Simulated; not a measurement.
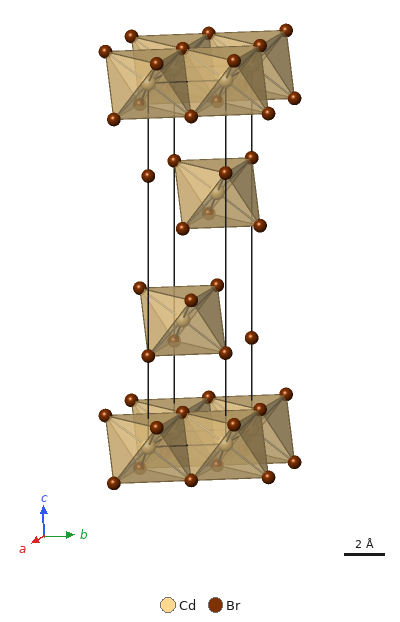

The structure (polyhedral view of the cell 3 times as large as that of the calculation, set on its symmetry axes, seen slightly off an axis; polyhedra are completed across the faces of the cell). An atom can appear more than once, as a periodic image.

**Run report: CdBr2, single-point calculation**

CdBr2 (R3m, 3 atoms in the cell), computed with DFT PBEsol, scalar-relativistic, plane waves, PAW, no spin polarisation.

The structure derives from an entry of the Crystallography Open Database. It belongs to a series of runs on one base structure; here: atom 2 (Br) moved by (+0.000, +0.100) A along x and z. Figures and captions count atoms from 1; the log counts them from 0 in places.

**Output**
```
basis.fft_grid_basis auto: the FFT boxes are laid along the combinations [[1, 0, -1], [0, 1, -1], [0, 0, 1]] of the cell's own vectors, 3.950, 3.950 and 6.628 Å long. The dense box has 27×27×45 points. Along the cell's own vectors, as sized, it would have 45×45×45, 2.78 times as many. Of the 6 symmetry operations that the crystal satisfies within crystal.symmetry.tolerance (time reversal apart; of a slab, those that keep its plane) the dense box along the cell's own vectors carries 6, and the one as laid loses 4 of those. basis.fft_grid_basis: typed keeps the cell's own vectors: state it where this run's energies or levels are differenced outside the engine with another run's, or held beside a run that keeps those vectors.
Engine: dft, aarch64-unknown-linux-gnu
Pseudopotentials: kind: paw
Pseudopotential: Cd, paw, valence charge 20, recommended cutoff 420 eV (normal), Cd.paw
Pseudopotential: Br, paw, valence charge 7, recommended cutoff 420 eV (normal), Br.paw
Functional definition: PBEsol
  exchange = pbesol_x
  correlation = pbesol_c
Crystal: 3 atoms, lattice volume = 84.091 Å³
Basis set: ecut = 420 eV, 1671 PW (Γ), FFT grids on a1−a3, a2−a3, a3, exchange–correlation on 54×54×90 points (8 copies of the dense FFT grid, shifted against one another)
Bands: 21, of which v1, the nominal top of the filled ones, is band 17 counted from 1 (16 counted from 0)
Symmetry: 6 space group operations
Space group: R3m (ITA 160), of the structure as read, at distance tolerance 4.4e-5 Å
k-points: 32 of 216 (time reversal used)
Non-local potential: Cd, projectors of the file, l = 0: 3, l = 1: 2, l = 2: 2, l = 3: 1
Non-local potential: Br, projectors of the file, l = 0: 2, l = 1: 2, l = 2: 2
PAW form: soft (Blöchl's): semilocal exchange-correlation on the pseudo side does not see the compensation charge
PAW frozen core: Cd, regenerated for the run's functional, and the local potential with it (the file was generated under x = pbe(κ = 0.804, μ = 0.2195149727645171), c = pbe(β = 0.06672455060314922))
PAW frozen core: Br, regenerated for the run's functional, and the local potential with it (the file was generated under x = pbe(κ = 0.804, μ = 0.2195149727645171), c = pbe(β = 0.06672455060314922))
PAW one-centre angular grid: Cd, 590 points (default); XC on 64 Gauss nodes
PAW one-centre angular grid: Br, 110 points (default); XC on 64 Gauss nodes
Initial density: superposition of atomic densities (neutral atoms: chi_scale 0, normalization atom), corrected by the library's trained network
Initial wavefunctions: pseudopotential atomic-orbital guess
Functional: x = pbesol(κ = 0.804, μ = 0.12345679012345678), c = pbesol(β = 0.046)
SCF iter   1: F=—  HF=-13659.550545 eV  |F-HF|=—  |Δ(HF+E_count)|=         —  Δρ=3.61e-3  dr2=1.16e-2  ethr=1.77e-3  ⟨swp⟩=6.0  Hψ=3267  notcnv=0
preconditioner: auto → Resta (q_TF=auto, 2.346 Å⁻¹)  ε∞=3.9  [insulator: Δε(μ)=2.830 eV  Ē_g=12.133 eV  σ=0.050 eV  W_gap=1.00  n_scr=22 (ndim 8)  ℏωp=20.6 eV  f_vac=0.095  D(μ)=0.00/eV (n_scr^D=0)  ε∞_Penn≈3.9]
SCF iter   2: F=—  HF=-13659.548109 eV  |F-HF|=—  |Δ(HF+E_count)|=   2.44e-3  Δρ=1.44e-3  dr2=2.33e-3  ethr=3.42e-5  ⟨swp⟩=2.7  Hψ=1588  notcnv=0
SCF iter   3: F=—  HF=-13659.547695 eV  |F-HF|=—  |Δ(HF+E_count)|=   4.14e-4  Δρ=4.12e-4  dr2=1.16e-4  ethr=6.84e-6  ⟨swp⟩=2.0  Hψ=876  notcnv=0
SCF iter   4: F=—  HF=-13659.547719 eV  |F-HF|=—  |Δ(HF+E_count)|=   2.46e-5  Δρ=1.50e-4  dr2=1.38e-5  ethr=3.40e-7  ⟨swp⟩=2.8  Hψ=1267  notcnv=0
SCF iter   5: F=—  HF=-13659.547732 eV  |F-HF|=—  |Δ(HF+E_count)|=   1.31e-5  Δρ=2.57e-5  dr2=7.09e-7  ethr=4.07e-8  ⟨swp⟩=2.9  Hψ=1283  notcnv=0
SCF iter   6: F=-13659.547733 eV  HF=-13659.547733 eV  |F-HF|=1.61e-8  |Δ(HF+E_count)|=   6.42e-7  Δρ=7.51e-6  dr2=5.76e-8  ethr=2.94e-10  ⟨swp⟩=6.9  Hψ=3366  notcnv=0
SCF 1 converged in 6 iterations: F = -13659.547733 eV  dr2 = 5.76e-8
  greatest PAW one-centre occupation: 1.000 electrons in one spin orbital (limit 2), on the Cd atom at site 0 (counted from 0), in its partial waves of l = 0
```

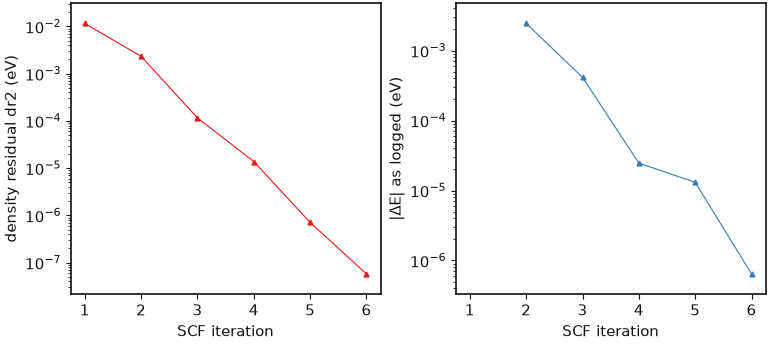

Convergence of the self-consistent field: density residual dr2 and size of the energy change against the SCF iteration. The residual falls at every step.

```
SCF converged after 6 iterations
Free energy (F): -13659.547733 eV
Harris-Foulkes:  -13659.547733 eV  (|F-HF|=1.61e-8)
Internal energy: -13659.547733 eV  (E = F + TS)
E sigma→0 (E₀):  -13659.547733 eV
Fermi energy:    5.936511 eV
--- Per-component energies (eV) ---
  E_band       = -560.323442
  E_kinetic    = 772.313288
  E_local      = -5200.518549  (includes V_loc(G=0)·N_el)
  E_nonlocal   = 179.558559
  E_hartree    = 2340.909801
  E_xc         = -698.046172
  E_vxc        = -428.136266  (∫ρ·V_xc dr)
  E_paw        = -8421.199541  (= ΣΔE_a)
  E_vpaw       = -565.362826  (= ΣTr[D̂ρ^β])
  E_aug_tail   = 0.000011  (compensation charges beyond the density's cutoff)
  E_ewald      = -2633.091631
  E_core_change = 0.526500  (= ΣΔE_core)
  E_smearing   = -0.000000  (= −TS)
  E_closure    = 0.000000  (closes the sum)
  Σ components = -13659.547733   (vs F -13659.547733, Δ=0.00e0)
--- Forces (eV/Å), atoms counted from 1 ---
  atom   1  Cd     0.00000000    -0.00000000     0.33621826
  atom   2  Br     0.00000000     0.00000000    -0.47975840
  atom   3  Br     0.00000000    -0.00000000     0.14365337
  max |Σ_I F_I| component: 1.13e-4 eV/Å
--- Stress (GPa, compression-positive) ---
        1.811196       0.000000       0.000000
        0.000000       1.811196      -0.000000
        0.000000      -0.000000       2.201798
  P = ⅓ Tr σ = 1.9414 GPa (19.414 kbar)
--- Band table (eV; the first three rows and the last of 32) ---
  k-point 0: bands = ["-96.1261", "-57.2387", "-57.2369", "-57.2369", "-9.5911", "-8.8293", "-2.5799", "-2.5799", "-2.4146", "-2.1989", "-2.1989", "0.9538", "3.9117", "3.9117", "4.2996", "4.3618", "4.3618", "7.3631", "9.6152", "12.3408", "12.3408"]
  k-point 1: bands = ["-96.1261", "-57.2387", "-57.2371", "-57.2369", "-9.4706", "-8.8218", "-2.5398", "-2.5060", "-2.3483", "-2.2202", "-2.1964", "1.0204", "2.9838", "3.6039", "3.6463", "4.2871", "4.3072", "8.3768", "10.4939", "11.5239", "12.8383"]
  k-point 2: bands = ["-96.1260", "-57.2386", "-57.2376", "-57.2371", "-9.2136", "-8.8025", "-2.4968", "-2.4138", "-2.2470", "-2.1708", "-2.1436", "0.9493", "1.9711", "2.7047", "3.1512", "4.0286", "4.2098", "8.8543", "10.8185", "12.7567", "13.4585"]
  k-point 31: bands = ["-96.1261", "-57.2387", "-57.2369", "-57.2369", "-9.4706", "-8.9841", "-2.5777", "-2.5777", "-2.3748", "-2.1987", "-2.1987", "1.5502", "3.0121", "3.8026", "3.8026", "4.4644", "4.4644", "8.6392", "9.7118", "12.5781", "12.5781"]
```

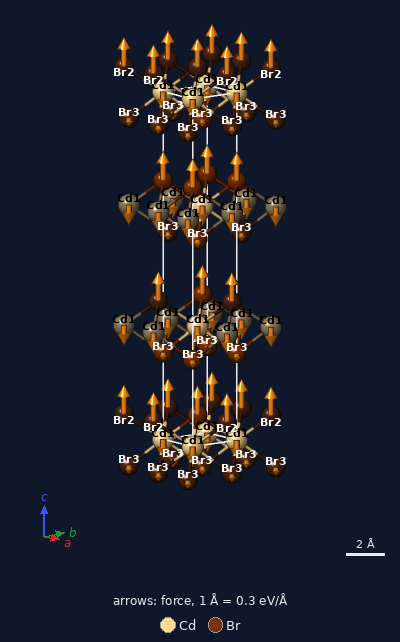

Forces on the atoms as orange arrows (ball-and-stick view of the cell 3 times as large as that of the calculation, set on its symmetry axes, seen slightly off an axis; neighbours outside the cell are drawn fainter; atoms are numbered from 1 in the order of the input). The largest act on Br2 (0.48 eV/Å); Cd1 (0.34 eV/Å). The geometry is not a stationary point of this energy.

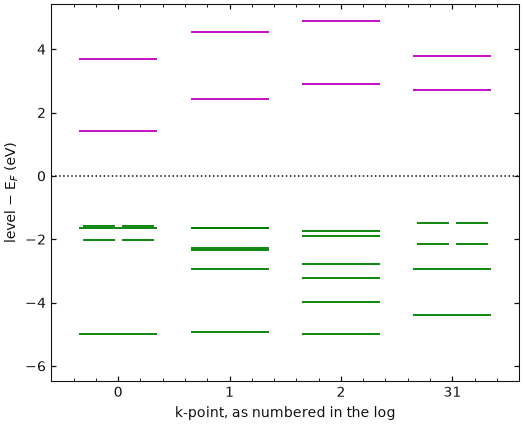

Kohn–Sham levels near the Fermi level (dotted) at the few k-points that the log prints; levels within 0.02 eV of each other stand side by side. Among these points the highest filled and lowest empty levels are 2.90 eV apart; the gap on the full mesh, 2.85 eV, has an edge at a point that isn't printed.

The run was set up as follows.

**The input**
```yaml
crystal:
  lattice:
    - [1.9749999253, 1.1402667385, 6.22333]
    - [-1.9749999253, 1.1402667385, 6.22333]
    - [0.0, -2.2805334771, 6.22333]
  atoms:
    - { symbol: Cd, position: [0.0, 0.0, 0.0] }
    - { symbol: Br, position: [0.2553561893, 0.2553561893, 0.2553561893] }
    - { symbol: Br, position: [0.75, 0.75, 0.75] }
basis:
  ecutwfc: 420
kpoints:
  mp_grid: { grid: [6, 6, 6] }
hamiltonian:
  xc: pbesol
scf:
  occupations: { method: gaussian, width: 0.05 }
output:
  forces: true
  stress: true
  eigenvalues: true
```

Launched with:
```bash
dft run input.yaml --threads 1 --pin off --max-ram 2560MiB --backend cpu --events-out ev --progress --plain --runs-dir out
```

**Key numbers**

```csv
quantity,value
outcome,converged
space group (tolerance 0.01 Å),R3m (160)
electrons treated,34
free energy,−13659.5477 eV
Fermi energy,5.937 eV
gap on the k-point mesh,2.85 eV
pressure,1.94 GPa
largest force (length of the vector),0.480 eV/Å
hardware,"1 thread of Arm Neoverse V1, 24 GiB of memory available, shared host"
wall time,5.8 s
peak memory,0.35 GiB
```
